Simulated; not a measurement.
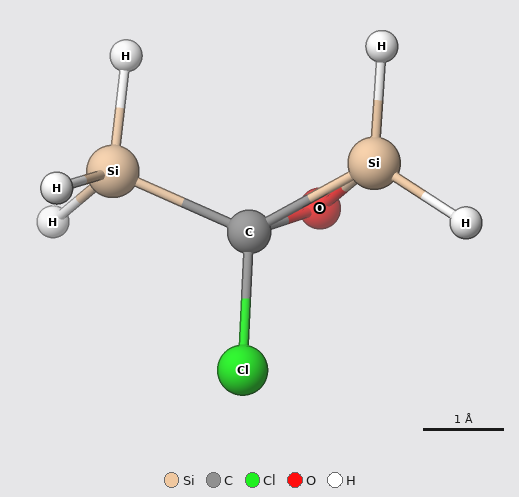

The input geometry (ball-and-stick view, seen at a tilt). Bond lengths as drawn: C–Cl 1.78 Å, C–O 1.45 Å, C–Si 1.82 to 1.88 Å, H–Si 1.47 to 1.49 Å and O–Si 1.67 Å.

**CH₅ClOSi₂: molecular dynamics (part 1 of 2)**

The run: molecular dynamics of CH₅ClOSi₂, SMILES [SiH3]C1(Cl)O[SiH2]1. Method and program: RKS r2SCAN/def2-SVP.

The geometry comes from this level: PBE0-D4/def2-TZVP.

### Input file
```yaml
crystal:
  periodic: [false, false, false]
  atoms:
    - {symbol: Si, position_ang: [-1.351952, -0.714380, -0.445838]}
    - {symbol: C, position_ang: [0.414921, -0.388635, 0.102664]}
    - {symbol: Cl, position_ang: [1.164980, -1.850624, 0.792621]}
    - {symbol: O, position_ang: [1.258803, 0.264904, -0.878377]}
    - {symbol: Si, position_ang: [1.173419, 1.218197, 0.491964]}
    - {symbol: H, position_ang: [-1.912459, 0.566116, -0.951166]}
    - {symbol: H, position_ang: [-2.132740, -1.183105, 0.724726]}
    - {symbol: H, position_ang: [-1.365400, -1.738112, -1.520044]}
    - {symbol: H, position_ang: [2.379287, 1.273848, 1.339355]}
    - {symbol: H, position_ang: [0.454243, 2.500688, 0.346998]}
basis:
  gaussian: {orbitals: def2-SVP}
hamiltonian: {xc: {name: r2SCAN}}
md: {timestep: 1 fs, n_steps: 30, ensemble: nve, temperature: 700, initial_velocities: maxwell_boltzmann, seed: 481}
```

Hardware: 4 threads of AMD EPYC, 15 GiB of memory available, shared host.

Launched with:
```bash
dft run in.yaml --threads 4 --pin off --events-out ev --progress --plain --max-ram 10444MiB
```

### Output
```
Functional definition: r2SCAN
  name "r2SCAN"
  cite "Furness, Kaplan, Ning, Perdew & Sun, J. Phys. Chem. Lett. 11, 8208 (2020) doi:10.1021/acs.jpclett.0c02405"
  cite "Furness, Kaplan, Ning, Perdew & Sun, J. Phys. Chem. Lett. 11, 9248 (2020) doi:10.1021/acs.jpclett.0c03077"
  parent r2scan
  parameter k0 = 0.174
  parameter k1 = 0.065
  parameter a1 = 4.9479
  exchange = r2scan_x(k0 = k0, k1 = k1, a1 = a1)
  correlation = r2scan_c
1178 factors; their error is unknown
mean field evaluation 1: about -31422.3412 eV, gradient 4.8e1 eV
mean field evaluation 2: about -31391.0494 eV, gradient 1.2e2 eV
mean field evaluation 4: about -31426.9321 eV, gradient 1.3e1 eV
mean field evaluation 8: about -31427.2717 eV, gradient 1.3e-1 eV
mean field evaluation 16: about -31427.1813 eV, gradient 8.1e-5 eV
mean field -31427.18125484 eV, -1154.9276090067 hartree, gradient 1.6e-5 eV, S^2 0.000000; 0 other end points of the search recorded, 0 dependent functions left out
the calculation of the forces begins
reference -31427.18126493 eV, -1154.9276093778 hartree; 32, 32 occupied and 75, 75 virtual orbitals, 1178 factors
md step     0: t =     0.00 fs  T =   700.0 K  F+E_penalty+E_count = -31427.18125484 eV  E_kin = 0.723856 eV  conserved = -31426.45739884 eV  (29 SCF iters)
these checks for a lower state are left out or cut short: starts, cluster_reference, orbital_swaps, neighbouring_geometries, increment
1178 factors; their error is unknown
mean field -31427.15419272 eV, -1154.9266144923 hartree, gradient 1.9e-5 eV, S^2 0.000000; 0 other end points of the search recorded, 0 dependent functions left out
the calculation of the forces begins
reference -31427.15420286 eV, -1154.9266148650 hartree; 32, 32 occupied and 75, 75 virtual orbitals, 1178 factors
md step     1: t =     1.00 fs  T =   674.7 K  F+E_penalty+E_count = -31427.15419272 eV  E_kin = 0.697734 eV  conserved = -31426.45645827 eV  (30 SCF iters)
[... from here on the SCF iterations and repeated set-up lines of each step are left out, up to the last step ...]
md step     2: t =     2.00 fs  T =   601.9 K  F+E_penalty+E_count = -31427.07604031 eV  E_kin = 0.622439 eV  conserved = -31426.45360138 eV  (31 SCF iters)
md step     3: t =     3.00 fs  T =   521.7 K  F+E_penalty+E_count = -31426.99061534 eV  E_kin = 0.539509 eV  conserved = -31426.45110603 eV  (30 SCF iters)
md step     4: t =     4.00 fs  T =   469.1 K  F+E_penalty+E_count = -31426.93598931 eV  E_kin = 0.485131 eV  conserved = -31426.45085862 eV  (31 SCF iters)
md step     5: t =     5.00 fs  T =   449.4 K  F+E_penalty+E_count = -31426.91706707 eV  E_kin = 0.464751 eV  conserved = -31426.45231566 eV  (32 SCF iters)
md step     6: t =     6.00 fs  T =   443.4 K  F+E_penalty+E_count = -31426.91222986 eV  E_kin = 0.458493 eV  conserved = -31426.45373728 eV  (32 SCF iters)
md step     7: t =     7.00 fs  T =   429.2 K  F+E_penalty+E_count = -31426.89821719 eV  E_kin = 0.443847 eV  conserved = -31426.45437052 eV  (33 SCF iters)
md step     8: t =     8.00 fs  T =   395.3 K  F+E_penalty+E_count = -31426.86313843 eV  E_kin = 0.408763 eV  conserved = -31426.45437577 eV  (33 SCF iters)
md step     9: t =     9.00 fs  T =   341.0 K  F+E_penalty+E_count = -31426.80631110 eV  E_kin = 0.352574 eV  conserved = -31426.45373678 eV  (33 SCF iters)
md step    10: t =    10.00 fs  T =   277.1 K  F+E_penalty+E_count = -31426.73874550 eV  E_kin = 0.286549 eV  conserved = -31426.45219609 eV  (33 SCF iters)
md step    11: t =    11.00 fs  T =   227.4 K  F+E_penalty+E_count = -31426.68538921 eV  E_kin = 0.235153 eV  conserved = -31426.45023613 eV  (34 SCF iters)
md step    12: t =    12.00 fs  T =   219.1 K  F+E_penalty+E_count = -31426.67604865 eV  E_kin = 0.226527 eV  conserved = -31426.44952119 eV  (34 SCF iters)
md step    13: t =    13.00 fs  T =   260.6 K  F+E_penalty+E_count = -31426.72071966 eV  E_kin = 0.269475 eV  conserved = -31426.45124487 eV  (32 SCF iters)
md step    14: t =    14.00 fs  T =   327.8 K  F+E_penalty+E_count = -31426.79325962 eV  E_kin = 0.338965 eV  conserved = -31426.45429441 eV  (34 SCF iters)
md step    15: t =    15.00 fs  T =   378.6 K  F+E_penalty+E_count = -31426.84782110 eV  E_kin = 0.391481 eV  conserved = -31426.45634017 eV  (34 SCF iters)
md step    16: t =    16.00 fs  T =   384.5 K  F+E_penalty+E_count = -31426.85353389 eV  E_kin = 0.397563 eV  conserved = -31426.45597080 eV  (34 SCF iters)
md step    17: t =    17.00 fs  T =   350.8 K  F+E_penalty+E_count = -31426.81630895 eV  E_kin = 0.362752 eV  conserved = -31426.45355649 eV  (30 SCF iters)
md step    18: t =    18.00 fs  T =   311.1 K  F+E_penalty+E_count = -31426.77282942 eV  E_kin = 0.321699 eV  conserved = -31426.45113051 eV  (34 SCF iters)
md step    19: t =    19.00 fs  T =   298.8 K  F+E_penalty+E_count = -31426.75971193 eV  E_kin = 0.308955 eV  conserved = -31426.45075716 eV  (33 SCF iters)
md step    20: t =    20.00 fs  T =   320.2 K  F+E_penalty+E_count = -31426.78342342 eV  E_kin = 0.331149 eV  conserved = -31426.45227446 eV  (34 SCF iters)
md step    21: t =    21.00 fs  T =   355.5 K  F+E_penalty+E_count = -31426.82159469 eV  E_kin = 0.367628 eV  conserved = -31426.45396637 eV  (33 SCF iters)
md step    22: t =    22.00 fs  T =   379.5 K  F+E_penalty+E_count = -31426.84729756 eV  E_kin = 0.392458 eV  conserved = -31426.45484000 eV  (33 SCF iters)
md step    23: t =    23.00 fs  T =   377.5 K  F+E_penalty+E_count = -31426.84528911 eV  E_kin = 0.390381 eV  conserved = -31426.45490849 eV  (34 SCF iters)
md step    24: t =    24.00 fs  T =   348.1 K  F+E_penalty+E_count = -31426.81409107 eV  E_kin = 0.359942 eV  conserved = -31426.45414950 eV  (33 SCF iters)
md step    25: t =    25.00 fs  T =   303.7 K  F+E_penalty+E_count = -31426.76649062 eV  E_kin = 0.314061 eV  conserved = -31426.45242970 eV  (33 SCF iters)
md step    26: t =    26.00 fs  T =   270.0 K  F+E_penalty+E_count = -31426.72966016 eV  E_kin = 0.279160 eV  conserved = -31426.45050044 eV  (34 SCF iters)
md step    27: t =    27.00 fs  T =   272.9 K  F+E_penalty+E_count = -31426.73229335 eV  E_kin = 0.282167 eV  conserved = -31426.45012682 eV  (34 SCF iters)
md step    28: t =    28.00 fs  T =   316.2 K  F+E_penalty+E_count = -31426.77910006 eV  E_kin = 0.327000 eV  conserved = -31426.45210009 eV  (32 SCF iters)
md step    29: t =    29.00 fs  T =   372.8 K  F+E_penalty+E_count = -31426.84040884 eV  E_kin = 0.385544 eV  conserved = -31426.45486511 eV  (33 SCF iters)
these checks for a lower state are left out or cut short: starts, cluster_reference, orbital_swaps, neighbouring_geometries, increment
1178 factors; their error is unknown
mean field -31426.87472133 eV, -1154.9163441080 hartree, gradient 9.3e-6 eV, S^2 0.000000; 0 other end points of the search recorded, 0 dependent functions left out
the calculation of the forces begins
reference -31426.87473157 eV, -1154.9163444845 hartree; 32, 32 occupied and 75, 75 virtual orbitals, 1178 factors
1178 factors; their error is unknown
mean field evaluation 256: about -31426.9653 eV, gradient 1.2e-1 eV
mean field -31426.87472133 eV, -1154.9163441080 hartree, gradient 9.4e-6 eV, S^2 0.000000; 1 other end points of the search recorded, 0 dependent functions left out
the calculation of the forces begins
reference -31426.87473157 eV, -1154.9163444845 hartree; 32, 32 occupied and 75, 75 virtual orbitals, 1178 factors
md step    30: t =    30.00 fs  T =   404.7 K  F+E_penalty+E_count = -31426.87472133 eV  E_kin = 0.418541 eV  conserved = -31426.45618069 eV  (30 SCF iters)
```

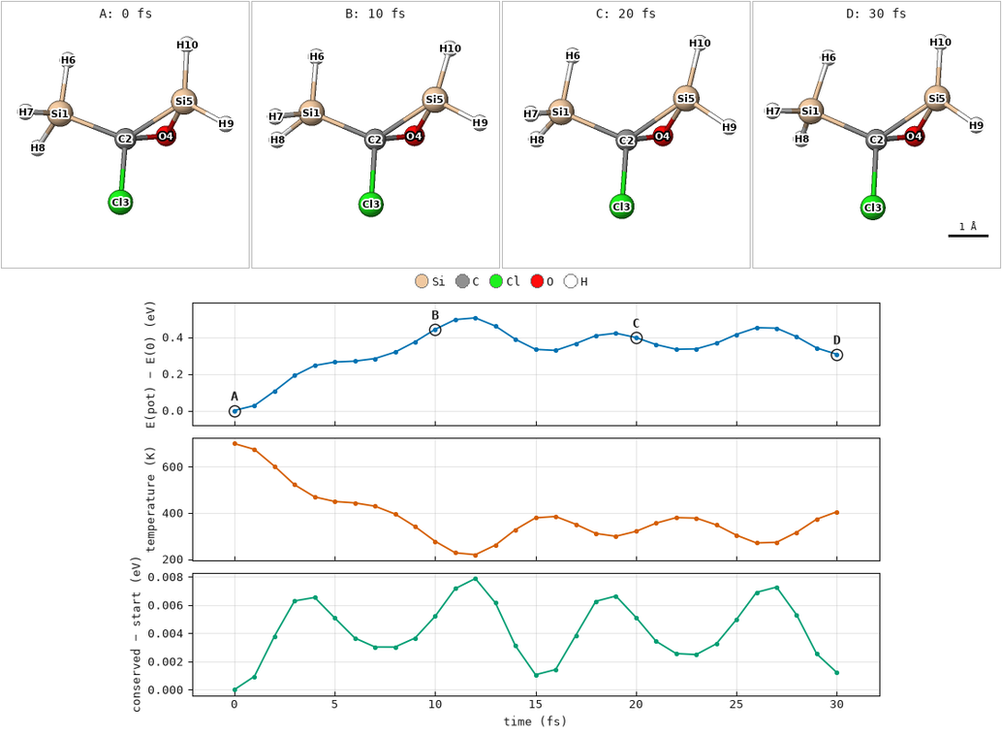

Frames of the molecular dynamics (ball-and-stick, seen at a tilt) above the curves, on which the letters mark them. The trajectory kept here has 31 frames over 30 fs. The temperature starts at 700 K, ranges from 219 to 700 K and averages 340 K over the second half. The potential energy ends 0.307 eV above its first value. The conserved quantity stays within 0.0079 eV. After an unweighted best fit of the last frame on the first, the root-mean-square displacement is 0.17 Å, and H8 has moved furthest (0.31 Å).

```
Total energy: -31426.87473157 eV, -1154.9163444845 hartree
Atom 0 at    -1.406026    -0.661877    -0.479235 Å, force     1.146588     0.513894     0.133641 eV/Å
Atom 1 at     0.405219    -0.411823     0.067918 Å, force     0.258113     0.367961     1.210405 eV/Å
Atom 2 at     1.248856    -1.953977     0.843127 Å, force    -0.593874     0.975166    -0.463696 eV/Å
Atom 3 at     1.193621     0.217200    -0.878383 Å, force     0.393424     0.431144    -0.212872 eV/Å
Atom 4 at     1.156725     1.312678     0.489607 Å, force    -0.433457    -2.021036    -0.276316 eV/Å
Atom 5 at    -1.757395     0.745832    -0.805872 Å, force    -0.350173     0.086306     0.033401 eV/Å
Atom 6 at    -2.250989    -1.214068     0.604640 Å, force    -0.104786    -0.202244    -0.114938 eV/Å
Atom 7 at    -1.229606    -1.359126    -1.760330 Å, force    -0.440730    -0.541117    -0.258440 eV/Å
Atom 8 at     2.366494     1.236114     1.332729 Å, force     0.074320     0.277469    -0.068528 eV/Å
Atom 9 at     0.466549     2.583606     0.202745 Å, force     0.050576     0.112456     0.017343 eV/Å
Dipole moment:    -0.259521     0.576545     0.151508 e Å
```

### Trajectory as extended XYZ (Å, eV, eV/Å), 31 frames, from step=0 to step=30
```
10
Properties=species:S:1:pos:R:3:forces:R:3 step=0 time_fs=0.0 energy=-31427.18125 temperature=700.0
Si   -1.3520   -0.7144   -0.4458   -0.0861  -0.0103  -0.0425
C     0.4149   -0.3886    0.1027   -0.1468   0.0220  -0.1332
Cl    1.1650   -1.8506    0.7926    0.2037  -0.4219   0.2033
O     1.2588    0.2649   -0.8784    0.0268  -0.4511  -0.7899
Si    1.1734    1.2182    0.4920    0.1068   0.7944   0.7627
H    -1.9125    0.5661   -0.9512   -0.0571   0.1067  -0.0465
H    -2.1327   -1.1831    0.7247   -0.0817  -0.0420   0.0925
H    -1.3654   -1.7381   -1.5200   -0.0008  -0.0877  -0.0926
H     2.3793    1.2738    1.3394    0.0843  -0.0068   0.0661
H     0.4542    2.5007    0.3470   -0.0490   0.0969  -0.0199
10
Properties=species:S:1:pos:R:3:forces:R:3 step=1 time_fs=1.0 energy=-31427.15419 temperature=674.7
Si   -1.3501   -0.7111   -0.4490    0.0387   0.1114  -0.5234
C     0.4124   -0.3915    0.1064   -0.0195   0.0578  -0.2584
Cl    1.1684   -1.8551    0.7944    0.1566  -0.3396   0.1837
O     1.2536    0.2636   -0.8788    0.0192  -0.4437  -0.6208
Si    1.1710    1.2203    0.4939    0.1515   1.2882   0.6557
H    -1.9289    0.5696   -0.9377    0.0044   0.0965  -0.0484
H    -2.1042   -1.1862    0.6916   -0.4606  -0.2366   0.6987
H    -1.4173   -1.7440   -1.5153    0.1170  -0.0230  -0.1183
H     2.4040    1.2884    1.3302   -0.1816  -0.0490  -0.0701
H     0.4776    2.5514    0.3062    0.1742  -0.4619   0.1012
10
Properties=species:S:1:pos:R:3:forces:R:3 step=2 time_fs=2.0 energy=-31427.07604 temperature=601.9
Si   -1.3483   -0.7077   -0.4524    0.0986   0.2073  -0.9679
C     0.4098   -0.3944    0.1099    0.1203   0.0938  -0.3809
Cl    1.1718   -1.8597    0.7963    0.1072  -0.2550   0.1621
O     1.2485    0.2621   -0.8797    0.0060  -0.4252  -0.4347
Si    1.1687    1.2229    0.4960    0.2411   1.6600   0.4998
H    -1.9454    0.5739   -0.9248    0.0715   0.0666  -0.0413
H    -2.0802   -1.1915    0.6651   -0.7809  -0.4130   1.2258
H    -1.4681   -1.7502   -1.5117    0.2343   0.0679  -0.1148
H     2.4269    1.3024    1.3204   -0.4093  -0.0929  -0.1736
H     0.5027    2.5978    0.2664    0.3112  -0.9094   0.2255
10
Properties=species:S:1:pos:R:3:forces:R:3 step=3 time_fs=3.0 energy=-31426.99061 temperature=521.7
Si   -1.3464   -0.7043   -0.4561   -0.0059   0.2055  -1.1885
C     0.4073   -0.3971    0.1131    0.2668   0.1325  -0.4949
Cl    1.1753   -1.8643    0.7982    0.0569  -0.1694   0.1386
O     1.2433    0.2603   -0.8808   -0.0113  -0.3988  -0.2406
Si    1.1664    1.2261    0.4984    0.3482   1.8741   0.3016
H    -1.9612    0.5789   -0.9122    0.1388   0.0256  -0.0285
H    -2.0635   -1.2008    0.6504   -0.9313  -0.4927   1.4963
H    -1.5167   -1.7557   -1.5092    0.3486   0.1708  -0.0914
H     2.4460    1.3156    1.3090   -0.5709  -0.1354  -0.2294
H     0.5307    2.6354    0.2287    0.3603  -1.2123   0.3368
10
Properties=species:S:1:pos:R:3:forces:R:3 step=4 time_fs=4.0 energy=-31426.93599 temperature=469.1
Si   -1.3445   -0.7008   -0.4603   -0.3196   0.0586  -1.0671
C     0.4051   -0.3998    0.1159    0.4128   0.1757  -0.5960
Cl    1.1788   -1.8690    0.8001    0.0070  -0.0841   0.1137
O     1.2381    0.2583   -0.8820   -0.0308  -0.3682  -0.0476
Si    1.1643    1.2299    0.5008    0.4445   1.9277   0.0725
H    -1.9756    0.5842   -0.8999    0.2006  -0.0160  -0.0143
H    -2.0558   -1.2148    0.6500   -0.8526  -0.4207   1.4066
H    -1.5620   -1.7595   -1.5076    0.4554   0.2692  -0.0599
H     2.4595    1.3275    1.2953   -0.6519  -0.1738  -0.2325
H     0.5621    2.6614    0.1943    0.3346  -1.3684   0.4247
10
Properties=species:S:1:pos:R:3:forces:R:3 step=5 time_fs=5.0 energy=-31426.91707 temperature=449.4
Si   -1.3427   -0.6973   -0.4647   -0.7855  -0.2128  -0.6403
C     0.4032   -0.4023    0.1183    0.5501   0.2237  -0.6820
Cl    1.1823   -1.8737    0.8021   -0.0410  -0.0007   0.0881
O     1.2329    0.2561   -0.8833   -0.0499  -0.3368   0.1358
Si    1.1623    1.2344    0.5033    0.5108   1.8268  -0.1731
H    -1.9881    0.5893   -0.8877    0.2517  -0.0484  -0.0024
H    -2.0563   -1.2329    0.6630   -0.5871  -0.2112   1.0089
H    -1.6028   -1.7608   -1.5065    0.5494   0.3478  -0.0325
H     2.4669    1.3377    1.2795   -0.6461  -0.2060  -0.1836
H     0.5968    2.6743    0.1640    0.2474  -1.3824   0.4813
10
Properties=species:S:1:pos:R:3:forces:R:3 step=6 time_fs=6.0 energy=-31426.91223 temperature=443.4
Si   -1.3412   -0.6938   -0.4694   -1.2818  -0.5317  -0.0556
C     0.4017   -0.4046    0.1201    0.6702   0.2752  -0.7531
Cl    1.1858   -1.8784    0.8040   -0.0860   0.0798   0.0624
O     1.2277    0.2536   -0.8845   -0.0656  -0.3072   0.3026
Si    1.1605    1.2395    0.5056    0.5386   1.5731  -0.4178
H    -1.9982    0.5939   -0.8756    0.2883  -0.0640   0.0037
H    -2.0624   -1.2529    0.6857   -0.2437   0.0640   0.4658
H    -1.6384   -1.7587   -1.5058    0.6252   0.3946  -0.0199
H     2.4680    1.3460    1.2618   -0.5534  -0.2309  -0.0868
H     0.6339    2.6740    0.1382    0.1082  -1.2528   0.4986
10
Properties=species:S:1:pos:R:3:forces:R:3 step=7 time_fs=7.0 energy=-31426.89822 temperature=429.2
Si   -1.3401   -0.6906   -0.4742   -1.6983  -0.8176   0.5405
C     0.4008   -0.4068    0.1212    0.7650   0.3275  -0.8108
Cl    1.1892   -1.8831    0.8060   -0.1272   0.1562   0.0373
O     1.2224    0.2510   -0.8855   -0.0741  -0.2804   0.4472
Si    1.1589    1.2451    0.5079    0.5301   1.1615  -0.6392
H    -2.0056    0.5979   -0.8634    0.3078  -0.0585   0.0025
H    -2.0708   -1.2724    0.7129    0.0761   0.3276  -0.0639
H    -1.6681   -1.7529   -1.5052    0.6783   0.4020  -0.0303
H     2.4639    1.3520    1.2434   -0.3807  -0.2480   0.0500
H     0.6719    2.6617    0.1172   -0.0769  -0.9702   0.4667
10
Properties=species:S:1:pos:R:3:forces:R:3 step=8 time_fs=8.0 energy=-31426.86314 temperature=395.3
Si   -1.3397   -0.6876   -0.4787   -1.9774  -1.0225   1.0660
C     0.4004   -0.4086    0.1218    0.8274   0.3768  -0.8564
Cl    1.1926   -1.8878    0.8081   -0.1639   0.2277   0.0132
O     1.2171    0.2482   -0.8862   -0.0713  -0.2559   0.5650
Si    1.1575    1.2511    0.5099    0.4974   0.5901  -0.8106
H    -2.0100    0.6014   -0.8512    0.3099  -0.0313  -0.0066
H    -2.0785   -1.2887    0.7395    0.3188   0.5332  -0.4901
H    -1.6912   -1.7432   -1.5049    0.7055   0.3672  -0.0691
H     2.4561    1.3556    1.2254   -0.1462  -0.2576   0.2129
H     0.7093    2.6401    0.1007   -0.3001  -0.5278   0.3757
```

Run time: the run behind this (10 atoms in its input) needed 24 s on 4 threads of AMD EPYC 9R45. The machine was shared with other jobs. The program was a development build.
